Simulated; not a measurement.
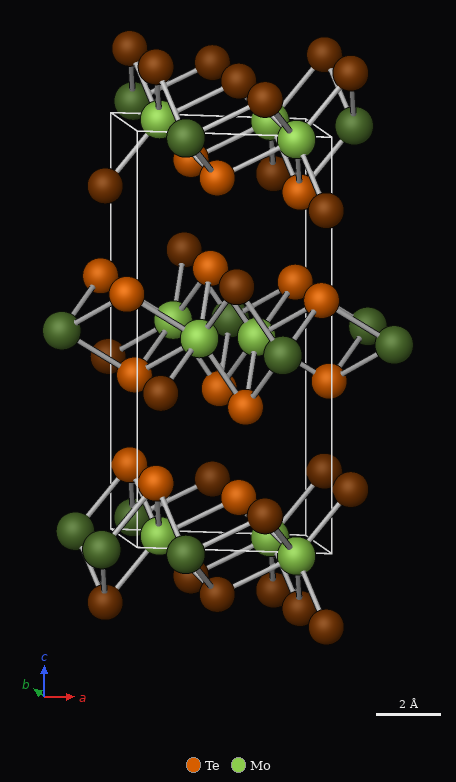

Figure 1. The structure (ball-and-stick view of the cell of the calculation, seen slightly off an axis; neighbours outside the cell are drawn fainter).

# Run report: MoTe2, band-structure calculation

MoTe2 (P2₁/m, 12 atoms in the cell), computed with DFT PBE+D3(BJ), scalar-relativistic, plane waves, PAW, no spin polarisation.

The structure derives from a Materials Project entry.

### Input file
```yaml
crystal:
  lattice:
    - [6.3326834034, 0.0, -0.096802685]
    - [0.0, 3.4679811039, 0.0]
    - [-0.7744361773, 0.0, 13.2920896345]
  atoms:
    - { symbol: Te, position: [0.4109653204, 0.0, 0.893333553] }
    - { symbol: Te, position: [0.5890346796, 0.5, 0.1066664469] }
    - { symbol: Te, position: [0.903286128, 0.5, 0.8445692663] }
    - { symbol: Te, position: [0.096713872, 0.0, 0.1554307337] }
    - { symbol: Te, position: [0.4437329291, 0.5, 0.6547163931] }
    - { symbol: Te, position: [0.5562670709, 0.0, 0.3452836068] }
    - { symbol: Te, position: [0.9467049338, 0.0, 0.6071115514] }
    - { symbol: Te, position: [0.0532950662, 0.5, 0.3928884486] }
    - { symbol: Mo, position: [0.8177675852, 0.0, 0.9918635901] }
    - { symbol: Mo, position: [0.1822324148, 0.5, 0.0081364099] }
    - { symbol: Mo, position: [0.6802635948, 0.5, 0.4935597545] }
    - { symbol: Mo, position: [0.3197364051, 0.0, 0.5064402455] }
basis:
  ecutwfc: 420
kpoints:
  mp_grid: { grid: [6, 10, 4] }
  band_path:
    path:
      - [0.0, 0.0, 0.0]
      - [0.0, 0.5, 0.0]
      - [0.0, 0.5, 0.5]
      - [0.0, 0.0, 0.5]
      - [0.0, 0.0, 0.0]
      - [-0.5, 0.0, 0.5]
      - [-0.5, 0.5, 0.5]
      - [0.0, 0.5, 0.0]
      - [-0.5, 0.5, 0.0]
      - [-0.5, 0.0, 0.0]
      - [0.0, 0.0, 0.0]
    npoints: 10
hamiltonian:
  xc: pbe
  dispersion: d3bj
scf:
  occupations: { method: gaussian, width: 0.1 }
  n_extra_bands: 30
output:
  forces: true
  stress: true
  eigenvalues: true
  populations: true
  dos: { projected: true, de: 0.02, nscf_kmesh: { grid: [9, 15, 6] } }
  bader: false
  write_density: true
  write_potential: true
  elf: true
  volumetric_format: npy
```

Run on 8 threads of an x86-64 CPU, shared host.

Run as:
```bash
dft run input.yaml --threads 8 --pin off --max-ram 22528MiB --backend cpu --events-out ev --progress --plain --runs-dir out
```

### Output
```
scf.n_extra_bands = 30 over 92 filled bands (N_el = 184.0): the run solves 122 bands
Engine: dft, x86_64-unknown-linux-gnu
Pseudopotentials: kind: paw
Pseudopotential: Te, paw, valence charge 16, recommended cutoff 420 eV (normal), Te.paw
Pseudopotential: Mo, paw, valence charge 14, recommended cutoff 420 eV (normal), Mo.paw
Functional definition: PBE
  parameter kappa = 0.804
  parameter beta = 0.06672455060314922
  exchange = pbe_x(kappa = kappa, mu = beta*pi^2/3)
  correlation = pbe_c(beta = beta)
Crystal: 12 atoms, lattice volume = 291.656 Å³
Basis set: ecut = 420 eV, 5697 PW (Γ), exchange–correlation on 90×48×180 points (8 copies of the dense FFT grid, shifted against one another)
Bands: 122, of which v1, the nominal top of the filled ones, is band 92 counted from 1 (91 counted from 0)
Symmetry: 4 space group operations
Space group: P21/m (ITA 11), of the structure as read, at distance tolerance 6.6e-5 Å
k-points: 84 of 240
Non-local potential: Te, projectors of the file, l = 0: 2, l = 1: 2, l = 2: 2, l = 3: 2
Non-local potential: Mo, projectors of the file, l = 0: 3, l = 1: 2, l = 2: 2, l = 3: 1
PAW form: soft (Blöchl's): semilocal exchange-correlation on the pseudo side does not see the compensation charge
PAW one-centre angular grid: Te, 590 points (default); XC on 64 Gauss nodes
PAW one-centre angular grid: Mo, 590 points (default); XC on 64 Gauss nodes
Initial density: superposition of atomic densities (neutral atoms: chi_scale 0, normalization atom), corrected by the library's trained network
Initial wavefunctions: pseudopotential atomic-orbital guess
Functional: x = pbe(κ = 0.804, μ = 0.2195149727645171), c = pbe(β = 0.06672455060314922)
SCF iter   1: F=—  HF=-75673.027046 eV  |F-HF|=—  |Δ(HF+E_count)|=         —  Δρ=4.12e-3  dr2=3.28e-2  ethr=1.77e-3  ⟨swp⟩=6.0  Hψ=39152  notcnv=0  defer=692
preconditioner: auto → LDOS  [metal: Δε(μ)=0.008 eV  Ē_g=8.993 eV  σ=0.100 eV  W_gap=0.05  n_scr=80 (ndim 8)  ℏωp=18.4 eV  f_vac=0.012  D(μ)=4.18/eV (n_scr^D=16)  β→1.0]
SCF iter   2: F=—  HF=-75673.044691 eV  |F-HF|=—  |Δ(HF+E_count)|=   1.76e-2  Δρ=1.88e-3  dr2=4.15e-2  ethr=1.78e-5  ⟨swp⟩=2.9  Hψ=20933  notcnv=0  defer=783
SCF iter   3: F=—  HF=-75673.041094 eV  |F-HF|=—  |Δ(HF+E_count)|=   3.60e-3  Δρ=8.97e-4  dr2=8.61e-3  ethr=1.78e-5  ⟨swp⟩=2.0  Hψ=10762  notcnv=0  defer=783
SCF iter   4: F=—  HF=-75673.040176 eV  |F-HF|=—  |Δ(HF+E_count)|=   9.18e-4  Δρ=2.27e-4  dr2=5.39e-4  ethr=4.68e-6  ⟨swp⟩=2.0  Hψ=10150  notcnv=0  defer=783
SCF iter   5: F=—  HF=-75673.040107 eV  |F-HF|=—  |Δ(HF+E_count)|=   6.89e-5  Δρ=4.62e-5  dr2=2.07e-5  ethr=2.93e-7  ⟨swp⟩=2.0  Hψ=10552  notcnv=0  defer=783
SCF iter   6: F=—  HF=-75673.040027 eV  |F-HF|=—  |Δ(HF+E_count)|=   7.98e-5  Δρ=1.01e-5  dr2=5.92e-7  ethr=1.13e-8  ⟨swp⟩=2.0  Hψ=11635  notcnv=0  defer=781
SCF iter   7: F=-75673.040027 eV  HF=-75673.040027 eV  |F-HF|=8.86e-9  |Δ(HF+E_count)|=   2.35e-8  Δρ=3.04e-6  dr2=3.36e-8  ethr=5.43e-11  ⟨swp⟩=16.9  Hψ=79680  notcnv=0
SCF 1 converged in 7 iterations: F = -75673.040027 eV  dr2 = 3.36e-8
  greatest PAW one-centre occupation: 0.998 electrons in one spin orbital (limit 2), on the Mo atom at site 9 (counted from 0), in its partial waves of l = 0
NSCF: frozen V_eff on 101 k-points
NSCF: frozen V_eff on 224 k-points
SCF converged after 7 iterations
Free energy (F): -75673.040027 eV
Harris-Foulkes:  -75673.040027 eV  (|F-HF|=8.86e-9)
Internal energy: -75673.018870 eV  (E = F + TS)
E sigma→0 (E₀):  -75673.029449 eV
Entropy (-TS):   -0.021157 eV (-1.763 meV/atom)
Fermi energy:    13.308395 eV
--- Per-component energies (eV) ---
  E_band       = -2203.448849
  E_kinetic    = 3220.886227
  E_local      = -14000.960957  (includes V_loc(G=0)·N_el)
  E_nonlocal   = -1906.319582
  E_hartree    = 7929.547916
  E_xc         = -1733.250426
  E_vxc        = -1756.220156  (∫ρ·V_xc dr)
  E_paw        = -50107.279114  (= ΣΔE_a)
  E_vpaw       = -3619.930302  (= ΣTr[D̂ρ^β])
  E_aug_tail   = -0.001229  (compensation charges beyond the density's cutoff)
  E_ewald      = -19069.028376
  E_disp       = -6.613330  (pairwise vdW)
  E_smearing   = -0.021157  (= −TS)
  E_closure    = 0.000000  (closes the sum)
  Σ components = -75673.040027   (vs F -75673.040027, Δ=0.00e0)
--- Forces (eV/Å), atoms counted from 1 ---
  atom   1  Te    -0.00019717     0.00000000    -0.00013696
  atom   2  Te     0.00019717    -0.00000000     0.00013696
  atom   3  Te    -0.00080507     0.00000000     0.00109278
  atom   4  Te     0.00080507    -0.00000000    -0.00109278
  atom   5  Te    -0.00005569    -0.00000000    -0.00163761
  atom   6  Te     0.00005569     0.00000000     0.00163761
  atom   7  Te    -0.00078757     0.00000000     0.00000076
  atom   8  Te     0.00078757    -0.00000000    -0.00000076
  atom   9  Mo     0.00101247    -0.00000000    -0.00140144
  atom  10  Mo    -0.00101247     0.00000000     0.00140144
  atom  11  Mo    -0.00060264     0.00000000    -0.00145091
  atom  12  Mo     0.00060264    -0.00000000     0.00145091
  max |Σ_I F_I| component: 6.51e-19 eV/Å
--- Stress (GPa, compression-positive) ---
       -0.008520      -0.000000      -0.002481
       -0.000000      -0.008010      -0.000000
       -0.002481      -0.000000      -0.022625
  P = ⅓ Tr σ = -0.0131 GPa (-0.131 kbar)
--- Band table (eV; the first three rows and the last of 84) ---
  k-point 0: bands = ["-47.8306", "-47.8133", "-47.7700", "-47.7527", "-23.8549", "-23.8482", "-23.8414", "-23.8410", "-23.8254", "-23.8182", "-23.8154", "-23.8101", "-23.8095", "-23.8094", "-23.8043", "-23.7922", "-23.7882", "-23.7858", "-23.7858", "-23.7840", "-23.7829", "-23.7799", "-23.7755", "-23.7702", "-23.7700", "-23.7623", "-23.7560", "-23.7540", "-23.7522", "-23.7508", "-23.7465", "-23.7403", "-23.7341", "-23.7340", "-23.7164", "-23.7101", "-23.7087", "-23.7017", "-23.6983", "-23.6972", "-23.6747", "-23.6665", "-23.6598", "-23.6551", "-22.0868", "-22.0707", "-21.9880", "-21.9765", "-21.9703", "-21.9580", "-21.8225", "-21.8205", "-21.8049", "-21.7995", "-21.6634", "-21.6452", "-0.1553", "0.3339", "0.7392", "1.5270", "1.7352", "1.9705", "2.0403", "2.3558", "7.1335", "7.2222", "7.5883", "7.9406", "8.5695", "8.8266", "8.8456", "9.1006", "9.5516", "10.5831", "10.5904", "10.6723", "10.7278", "10.7336", "10.9727", "11.1572", "11.3849", "11.4420", "11.7701", "11.9832", "12.2168", "12.4224", "12.6178", "12.7882", "12.8913", "13.0391", "13.3754", "13.6619", "13.6907", "13.9933", "14.0711", "14.2239", "14.2639", "15.0059", "15.1644", "15.2969", "15.4999", "16.0410", "16.0477", "16.2134", "16.2188", "16.5052", "16.6647", "16.9378", "17.8028", "17.9306", "18.3014", "18.6541", "19.0288", "19.3901", "19.4538", "20.0892", "20.6024", "20.6975", "20.8835", "21.0271", "21.4659", "21.5640"]
  k-point 1: bands = ["-47.8306", "-47.8133", "-47.7700", "-47.7527", "-23.8549", "-23.8482", "-23.8414", "-23.8410", "-23.8254", "-23.8182", "-23.8154", "-23.8101", "-23.8095", "-23.8094", "-23.8043", "-23.7922", "-23.7882", "-23.7858", "-23.7858", "-23.7840", "-23.7829", "-23.7799", "-23.7755", "-23.7702", "-23.7700", "-23.7623", "-23.7559", "-23.7540", "-23.7522", "-23.7508", "-23.7465", "-23.7403", "-23.7341", "-23.7340", "-23.7164", "-23.7101", "-23.7087", "-23.7017", "-23.6983", "-23.6972", "-23.6747", "-23.6665", "-23.6598", "-23.6551", "-22.0868", "-22.0707", "-21.9880", "-21.9765", "-21.9703", "-21.9580", "-21.8225", "-21.8205", "-21.8049", "-21.7995", "-21.6634", "-21.6452", "-0.1131", "0.1967", "0.9199", "1.4526", "1.7388", "1.8333", "2.1753", "2.3393", "7.1755", "7.3564", "7.4846", "8.0178", "8.3396", "8.5009", "8.9099", "9.4235", "9.6702", "10.6016", "10.6389", "10.6775", "10.7069", "10.7252", "10.8034", "11.2289", "11.3007", "11.4821", "11.7717", "11.9284", "12.2725", "12.4592", "12.6045", "12.6119", "13.0685", "13.1212", "13.3053", "13.6256", "13.7018", "13.8972", "14.0904", "14.2092", "14.4558", "15.0342", "15.1975", "15.2230", "15.4270", "15.6607", "16.1535", "16.3264", "16.4321", "16.5173", "16.6053", "16.8144", "17.8249", "18.1793", "18.2992", "18.5794", "18.9874", "19.1185", "19.5446", "20.1074", "20.5043", "20.6550", "20.9055", "21.2685", "21.4291", "21.7021"]
  k-point 2: bands = ["-47.8306", "-47.8133", "-47.7700", "-47.7527", "-23.8549", "-23.8482", "-23.8414", "-23.8410", "-23.8253", "-23.8182", "-23.8154", "-23.8100", "-23.8095", "-23.8094", "-23.8043", "-23.7922", "-23.7882", "-23.7858", "-23.7858", "-23.7840", "-23.7829", "-23.7800", "-23.7755", "-23.7702", "-23.7699", "-23.7623", "-23.7559", "-23.7540", "-23.7521", "-23.7508", "-23.7465", "-23.7403", "-23.7342", "-23.7340", "-23.7164", "-23.7101", "-23.7087", "-23.7017", "-23.6983", "-23.6972", "-23.6747", "-23.6665", "-23.6598", "-23.6551", "-22.0868", "-22.0707", "-21.9880", "-21.9765", "-21.9703", "-21.9580", "-21.8225", "-21.8205", "-21.8049", "-21.7995", "-21.6634", "-21.6452", "-0.0055", "0.0275", "1.2035", "1.2307", "1.7577", "1.7582", "2.2779", "2.2889", "7.2677", "7.3398", "7.7060", "7.7638", "8.1948", "8.4040", "8.9868", "9.3723", "10.1098", "10.3458", "10.6418", "10.6586", "10.6889", "10.7164", "10.9760", "11.0253", "11.3355", "11.5271", "11.7576", "11.8783", "12.3761", "12.4628", "12.5097", "12.5782", "13.1523", "13.1807", "13.3813", "13.4860", "13.6999", "13.8303", "14.1173", "14.1869", "14.6992", "15.0018", "15.2437", "15.2889", "15.2995", "15.3121", "16.4061", "16.4186", "16.5001", "16.5352", "16.5473", "16.5609", "17.9815", "18.1447", "18.4052", "18.6161", "18.8864", "18.9370", "19.7704", "19.8477", "20.4195", "20.4718", "21.1894", "21.2398", "21.8414", "21.9746"]
  k-point 83: bands = ["-47.7946", "-47.7946", "-47.7773", "-47.7773", "-23.8555", "-23.8555", "-23.8257", "-23.8257", "-23.8234", "-23.8234", "-23.8214", "-23.8214", "-23.7978", "-23.7978", "-23.7952", "-23.7952", "-23.7915", "-23.7915", "-23.7883", "-23.7883", "-23.7772", "-23.7772", "-23.7673", "-23.7673", "-23.7631", "-23.7631", "-23.7578", "-23.7578", "-23.7518", "-23.7518", "-23.7422", "-23.7422", "-23.7248", "-23.7248", "-23.7115", "-23.7115", "-23.7114", "-23.7114", "-23.6982", "-23.6982", "-23.6694", "-23.6694", "-23.6561", "-23.6561", "-22.1180", "-22.1180", "-22.1006", "-22.1006", "-21.8991", "-21.8991", "-21.8808", "-21.8808", "-21.7226", "-21.7226", "-21.7036", "-21.7036", "2.0746", "2.0746", "2.2180", "2.2180", "2.4250", "2.4250", "2.5210", "2.5210", "7.1470", "7.1470", "7.2497", "7.2497", "8.1137", "8.1137", "8.2865", "8.2865", "9.4866", "9.4866", "9.7502", "9.7502", "10.4492", "10.4492", "10.5722", "10.5722", "10.9111", "10.9111", "10.9284", "10.9284", "11.2791", "11.2791", "11.4131", "11.4131", "12.1373", "12.1373", "12.2446", "12.2446", "14.2508", "14.2508", "14.2709", "14.2709", "14.8554", "14.8554", "14.9951", "14.9951", "15.3195", "15.3195", "15.5312", "15.5312", "16.4523", "16.4523", "16.6804", "16.6804", "17.7546", "17.7546", "17.9684", "17.9684", "18.3585", "18.3585", "18.6783", "18.6783", "19.3767", "19.3767", "19.7014", "19.7014", "20.3958", "20.3958"]
--- Löwdin populations: 12 sites ---
  site symbol       q [e]
     0     Te     15.9158
     1     Te     15.9158
     2     Te     15.8545
     3     Te     15.8545
     4     Te     15.8612
     5     Te     15.8612
     6     Te     15.9096
     7     Te     15.9096
     8     Mo     14.0379
     9     Mo     14.0379
    10     Mo     14.0368
    11     Mo     14.0368
  spilling = 0.004176 (of n_electrons = 184.000000)
```

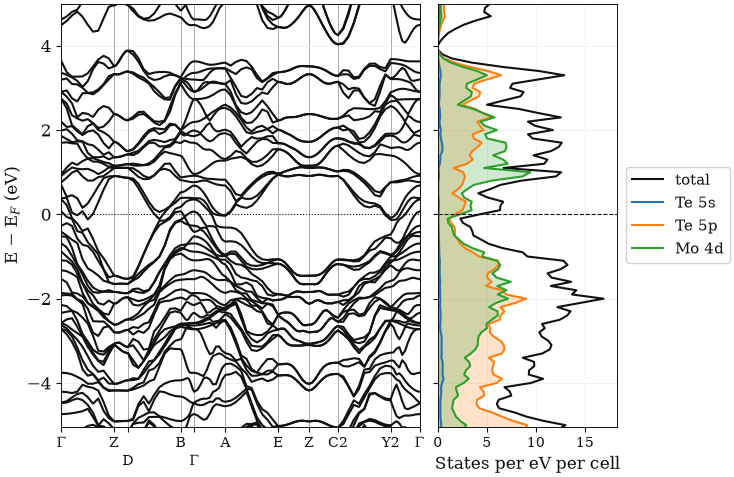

Figure 2. Band structure along Γ–Z–D–B–Γ–A–E–Z–C2–Y2–Γ and density of states (projected on Löwdin-orthogonalised atomic shells), with energies from the Fermi level. Bands cross the Fermi level: a metal at this level of theory.

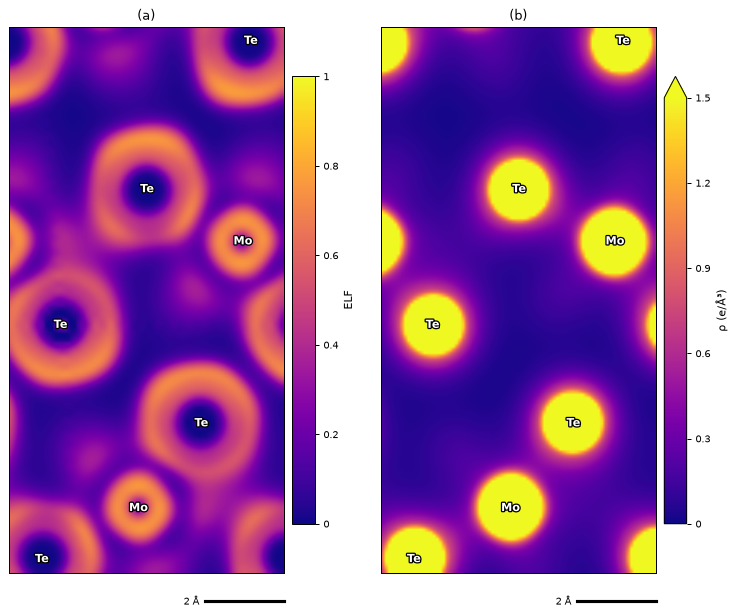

Figure 3. (a) ELF; (b) valence electron density on the (010) plane of the conventional cell. The section cuts through Te and Mo sites. Te–Mo (2.70 Å): the density is about 0.44 e/Å³ at the midpoint; the ELF is about 0.45 at the midpoint. Te–Mo (2.80 Å): ρ at the midpoint is about 0.4 e/Å³; the ELF peaks at about 0.70 between the atoms. Away from the nuclei the density in this plane falls to 0.02 e/Å³ at its lowest. The strong features right at Mo lie inside the PAW spheres (semicore, d or f shells) and say nothing about bonding. The fields are those of the smooth PAW valence density.

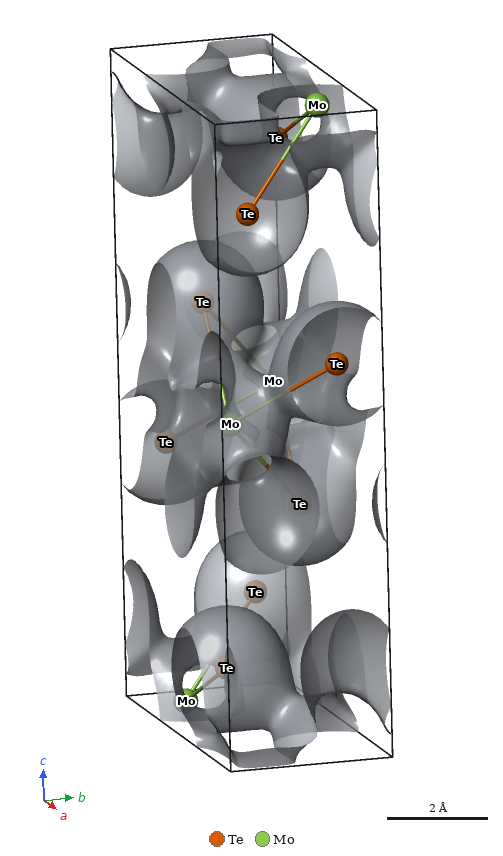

Figure 4. Isosurface of the valence pseudo-density at 0.3 e/Å³ (grey), seen slightly off an axis. Sticks mark near contacts. The outline is the cell set on symmetry axes. At this value the density is joined into sheets; it holds about 85 % of the electrons treated as valence (semicore included). On the grid the lowest density along these lines, outside the cores, is 0.44 e/Å³ (Te–Mo, 2.70 Å) and 0.39 e/Å³ (Te–Mo, 2.79 Å).

### Summary

| quantity | value |
| --- | --- |
| outcome | converged |
| space group (tolerance 0.01 Å) | P2₁/m (11) |
| electrons treated | 184 |
| free energy | −75673.0400 eV |
| Fermi energy | 13.308 eV |
| gap on the k-point mesh | none (metallic) |
| pressure | −0.01 GPa |
| largest force (length of the vector) | 0.002 eV/Å |
| wall time | 83 s (CPU time 9 min) |
| peak memory | 5 GiB |
